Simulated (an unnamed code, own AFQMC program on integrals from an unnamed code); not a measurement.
# NbF3 (triplet): quantum Monte Carlo beside coupled cluster as a fragment species, def2-TZVP, part 2 of 2

unnamed code, Gaussian basis, and an in-house AFQMC program on its integrals; all values are calculated; def2-TZVP, frozen cores. The steps go on from the part before.

### 7 B3LYP (unrestricted)

Contents of in.yaml:

```yaml
crystal:
  periodic: [false, false, false]
  atoms:
    - {symbol: Nb, position_ang: [-0.216423, 0.292394, -0.310758]}
    - {symbol: F, position_ang: [-1.456686, 1.151358, 0.769788]}
    - {symbol: F, position_ang: [-0.421439, -1.279894, -1.311616]}
    - {symbol: F, position_ang: [1.554348, 0.813343, -0.649714]}
basis:
  gaussian: {orbitals: def2-TZVP}
magnetization: {spin_polarized: true, initial_magnetization: 2}
hamiltonian: {xc: {name: B3LYP}}
```

Command:

```bash
dft run in.yaml --threads 1 --pin off --events-out ev --progress --plain --max-ram 8192MiB --backend cpu
```

Output (excerpt; [...] marks lines left out):

```text
Functional definition: B3LYP
  name "B3LYP"
  cite "Stephens, Devlin, Chabalowski & Frisch, J. Phys. Chem. 98, 11623 (1994) doi:10.1021/j100096a001"
  cite "Becke, Phys. Rev. A 38, 3098 (1988) doi:10.1103/PhysRevA.38.3098"
  cite "Lee, Yang & Parr, Phys. Rev. B 37, 785 (1988) doi:10.1103/PhysRevB.37.785"
  cite "Vosko, Wilk & Nusair, Can. J. Phys. 58, 1200 (1980) doi:10.1139/p80-159"
[...]
839 factors; their error is unknown
[...]
mean field -9709.60883919 eV, -356.8215434312 hartree, gradient 1.5e-5 eV, S^2 2.002683; 4 other end points of the search recorded, 0 dependent functions left out
reference -9709.60910557 eV, -356.8215532204 hartree; 21, 19 occupied and 112, 114 virtual orbitals, 839 factors
Total energy: -9709.60910557 eV, -356.8215532204 hartree
```

Run time: 7.5 s. Hardware: 1 thread of AMD EPYC 7R13 (Zen 3), shared host; peak memory 5.3 GiB.

From the report: ⟨S²⟩ of the determinant 2.003 (pure triplet: 2.00).

### 8 CCSD(T) on UHF

Edit in.yaml of step 7 so:

```diff
@@ -8,4 +8,4 @@
 basis:
-  gaussian: {orbitals: def2-TZVP}
+  gaussian: {orbitals: "def2-QZVPP.json"}
 magnetization: {spin_polarized: true, initial_magnetization: 2}
-hamiltonian: {xc: {name: B3LYP}}
+correlation: {method: ccsd_t, electrons: outside_noble_gas}
```

Command:

```bash
dft run in.yaml --threads 1 --pin off --events-out ev --progress --plain --max-ram 24576MiB --backend cuda --devices 0, --max-vram 18GiB
```

Output (excerpt; [...] marks lines left out):

```text
Functional definition: HF
  name "HF"
  cite "Fock, Z. Phys. 61, 126 (1930) doi:10.1007/BF01340294"
  parent pbe
[...]
1634 factors; integrals over basis functions are off by at most 7.2e-4 eV
[...]
mean field -9661.08104429 eV, -355.0381798617 hartree, gradient 1.9e-6 eV, S^2 2.006580; 13 other end points of the search recorded, 0 dependent functions left out
determinant -9661.08104429 eV, -355.0381798617 hartree, with singles and doubles -9686.97853121 eV, -355.9898949523 hartree
determinant -9660.61053879 eV, -355.0208891034 hartree, with singles and doubles -9686.49539492 eV, -355.9721400209 hartree
determinant -9660.26147461 eV, -355.0080612314 hartree, with singles and doubles -9685.98912685 eV, -355.9535350126 hartree
determinant -9659.12608519 eV, -354.9663364400 hartree, with singles and doubles -9685.06338293 eV, -355.9195145509 hartree
determinant -9658.27587589 eV, -354.9350918246 hartree, with singles and doubles -9684.21322747 eV, -355.8882719142 hartree
determinant -9658.15986048 eV, -354.9308283369 hartree, with singles and doubles -9684.04472127 eV, -355.8820794256 hartree
determinant -9661.08104429 eV, -355.0381798617 hartree, with singles and doubles -9686.84142885 eV, -355.9848565333 hartree
determinant -9660.61053879 eV, -355.0208891034 hartree, with singles and doubles -9686.36007286 eV, -355.9671670271 hartree
7 core orbitals not correlated: weight in the atoms' cores, before any rotation towards them, 0.868 or more for the frozen orbitals, at most 0.117 for the correlated occupied ones
reference -9661.08104429 eV, -355.0381798617 hartree; 14, 12 occupied and 231, 233 virtual orbitals, 1634 factors
second order -26.12587225 eV of doubles, -0.00000000 eV of singles
cycle   1  -25.76038670 eV  change   -2.1e-6 eV  update   7.2e-6
perturbative correction -0.98366815 eV, -0.0361491377 hartree
Total energy: -9687.82509914 eV, -356.0210057495 hartree
```

Wall time 42 s (1 × NVIDIA H100 80GB HBM3 with 1 thread of AMD EPYC 7R13 (Zen 3), shared host); peak host memory 5.3 GiB.

From the report: ⟨S²⟩ of the determinant 2.007 (pure triplet: 2.00); correlation -26.7441 eV; T1 0.020; largest double amplitude 0.03.

### 9 wB97M-V (unrestricted)

Edit in.yaml of step 8 so:

```diff
@@ -8,4 +8,5 @@
 basis:
-  gaussian: {orbitals: "def2-QZVPP.json"}
+  gaussian: {orbitals: def2-TZVP}
 magnetization: {spin_polarized: true, initial_magnetization: 2}
-correlation: {method: ccsd_t, electrons: outside_noble_gas}
+hamiltonian: {xc: {name: wB97M-V}}
+output: {orbitals: {seedname: orbitals}}
```

Command:

```bash
dft run in.yaml --threads 1 --pin off --events-out ev --progress --plain --max-ram 8192MiB --backend cpu
```

Output (excerpt; [...] marks lines left out):

```text
Functional definition: wB97M-V
  name "wB97M-V"
  cite "Mardirossian & Head-Gordon, J. Chem. Phys. 144, 214110 (2016) doi:10.1063/1.4952647"
  cite "Becke, J. Chem. Phys. 107, 8554 (1997) doi:10.1063/1.475007"
  cite "Vydrov & Van Voorhis, J. Chem. Phys. 133, 244103 (2010) doi:10.1063/1.3521275"
  # Of w^i u^j: cxij and so on, Table III.
[...]
  gx(w, u) = 1 - cx + cx01*u + cx10*w
  gss(w, u) = css00 + css04*u^4 + css10*w + css20*w^2 + css43*w^4*u^3
  gos(w, u) = cos00 + cos10*w + (cos20 + cos21*u)*w^2 + (cos60 + cos61*u)*w^6
[...]
      + integral(e_c_pw_mod_opposite_spin*gos(b97_w_opposite, b97_u_opposite)) + vv10(b, c)
810 factors; their error is unknown
170 factors; integrals over basis functions are off by at most 1.4e-5 eV
[...]
mean field -9704.65179755 eV, -356.6393755107 hartree, gradient 2.4e-5 eV, S^2 2.002691; 4 other end points of the search recorded, 0 dependent functions left out
reference -9704.65187564 eV, -356.6393783804 hartree; 21, 19 occupied and 112, 114 virtual orbitals, 810 factors
Total energy: -9704.65187564 eV, -356.6393783804 hartree
```

Run time: 47 s. Hardware: 1 thread of AMD EPYC 7R13 (Zen 3), shared host; peak memory 5.3 GiB.

From the report: ⟨S²⟩ of the determinant 2.003 (pure triplet: 2.00).

### 10 B2PLYP (unrestricted)

Edit in.yaml of step 9 so:

```diff
@@ -10,3 +10,3 @@
 magnetization: {spin_polarized: true, initial_magnetization: 2}
-hamiltonian: {xc: {name: wB97M-V}}
-output: {orbitals: {seedname: orbitals}}
+hamiltonian: {xc: {name: B2PLYP}}
+correlation: {electrons: outside_noble_gas}
```

Launched as before.

Output (excerpt; [...] marks lines left out):

```text
Functional definition: B2PLYP
  name "B2PLYP"
  cite "Grimme, J. Chem. Phys. 124, 034108 (2006) doi:10.1063/1.2148954"
  cite "Becke, Phys. Rev. A 38, 3098 (1988) doi:10.1103/PhysRevA.38.3098"
  cite "Lee, Yang & Parr, Phys. Rev. B 37, 785 (1988) doi:10.1103/PhysRevB.37.785"
[...]
983 factors; integrals over basis functions are off by at most 5.9e-4 eV
[...]
mean field -9692.41722590 eV, -356.1897632956 hartree, gradient 6.3e-6 eV, S^2 2.003662; 4 other end points of the search recorded, 0 dependent functions left out
7 core orbitals not correlated: weight in the atoms' cores, before any rotation towards them, 0.928 or more for the frozen orbitals, at most 0.057 for the correlated occupied ones
reference -9692.41738451 eV, -356.1897691244 hartree; 14, 12 occupied and 112, 114 virtual orbitals, 983 factors
second order -28.79483048 eV of doubles, -0.00000000 eV of singles
Total energy: -9700.19198874 eV, -356.4754805601 hartree
```

It took 13 s on 1 thread of AMD EPYC 7R13 (Zen 3), shared host; peak memory 5.3 GiB.

From the report: ⟨S²⟩ of the determinant 2.004 (pure triplet: 2.00).

### 11 Phaseless AFQMC, CISD trial on UHF

It reads the integrals that the CCSD(T) run on this determinant wrote.

Command:

```bash
afqmc ham --method phaseless --trial cisd --walkers 500 --populations 10 --least-time 60 --time-step 0.005 --steps-per-block 50 --equilibration-blocks 40 --max-blocks 4000 --target-error 0.0003 --factor-cut 1e-05 --start spin_pure --seed 6479 --release-times 0.24,0.48,0.8,1.2 --release-step 0.04 --release-every 5 --taylor-order 6
```

Output:

```text
orbitals 126  electrons 14 12  factors 955 of 983
reference energy -355.01211339 Eh
CCSD correlation -0.86256342 Eh in 19 cycles, weight of the determinant in the CISD state 0.8292
energy of the start -355.874559 Eh
 block  time / (1/Eh)  mean weight  energy / Eh
     1     0.250  1.0020  -355.864129
     2     0.500  0.9982  -355.885413
     3     0.750  1.0000  -355.891280
     4     1.000  0.9994  -355.903453
     5     1.250  1.0024  -355.904520
     6     1.500  0.9996  -355.904898
     7     1.750  0.9992  -355.907839
     8     2.000  1.0021  -355.902846
     9     2.250  1.0014  -355.909219
    10     2.500  1.0012  -355.911304
    13     3.250  1.0014  -355.912294
    25     6.250  0.9999  -355.905833
    37     9.250  1.0022  -355.906154
    49    12.250  1.0002  -355.901854
    61    15.250  1.0003  -355.908242
    73    18.250  0.9988  -355.911010
    85    21.250  0.9995  -355.899365
    97    24.250  1.0018  -355.917576
   109    27.250  1.0026  -355.904459
   121    30.250  0.9997  -355.895655
   133    33.250  0.9994  -355.901832
   145    36.250  0.9984  -355.901938
   157    39.250  0.9988  -355.900086
   169    42.250  0.9994  -355.904807
   181    45.250  1.0013  -355.903678
   193    48.250  0.9962  -355.901827
   205    51.250  1.0018  -355.908208
   217    54.250  1.0011  -355.906554
   229    57.250  0.9984  -355.907502
   241    60.250  1.0028  -355.907266
   253    63.250  1.0035  -355.901975
   265    66.250  0.9984  -355.902205
   277    69.250  0.9989  -355.913558
   289    72.250  0.9978  -355.899504
   301    75.250  0.9990  -355.907403
   313    78.250  1.0003  -355.912520
   325    81.250  0.9993  -355.899605
   337    84.250  0.9982  -355.905440
   349    87.250  1.0000  -355.908184
   361    90.250  0.9983  -355.911668
   373    93.250  0.9978  -355.908445
   385    96.250  0.9979  -355.905348
   397    99.250  1.0021  -355.912652
   409   102.250  1.0010  -355.900377
   421   105.250  1.0007  -355.903447
   433   108.250  1.0003  -355.908322
   445   111.250  1.0021  -355.904388
   457   114.250  0.9990  -355.908125
   469   117.250  1.0020  -355.910539
   481   120.250  1.0006  -355.907683
error from the spread of 10 populations
released: time / (1/Eh)  energy / Eh  error  mean overlap
  0.24  -355.904980  0.000554  0.9849
  0.48  -355.904795  0.000526  0.9759
  0.80  -355.905161  0.000722  0.9654
  1.20  -355.907269  0.001323  0.9248
energy -355.905307 +/- 0.000491 Eh
```

Energy -9684.6768 ± 0.0133 eV. Caveats: constraint bias not in the error; error above the target.

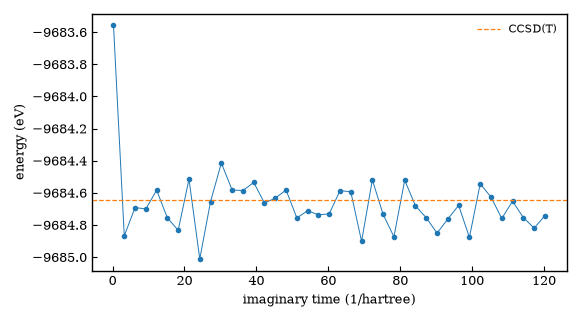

Block energies along the walk.

### 12 AFQMC on the ladder

On the UHF determinant, counted from CCSD(T) (a yardstick, not exact):

```csv
level,energy (eV),from CCSD(T) (kJ/mol),statistical error (kJ/mol)
HF,-9660.3717,+2341.9,
MP2,-9684.0369,+58.5,
CCSD,-9683.8433,+77.2,
CCSD(T),-9684.6435,0.0,
"Phaseless AFQMC, CISD trial, step 0.005, 500 walkers",-9684.6768,-3.2,1.3
```

The functionals' totals stand on their own zeros and serve differences with other points: PBE -9702.095 eV; r2SCAN -9706.701 eV; PBE0 -9700.891 eV; B3LYP -9709.609 eV; wB97M-V -9704.652 eV; B2PLYP -9700.192 eV.

### 13 Outcome

The summary covers parts 1 to 2.

```
                                       quantity              value
Phaseless AFQMC, CISD trial on UHF from CCSD(T)  -3.2 ± 1.3 kJ/mol
```

On UHF the phaseless walk with the CISD trial lies -3.2 kJ/mol from CCSD(T), within three error bars. Error bars are statistical and leave out the constraint, the time step and what remains of the start. Nb carries a core potential, and spin-orbit coupling is left out.
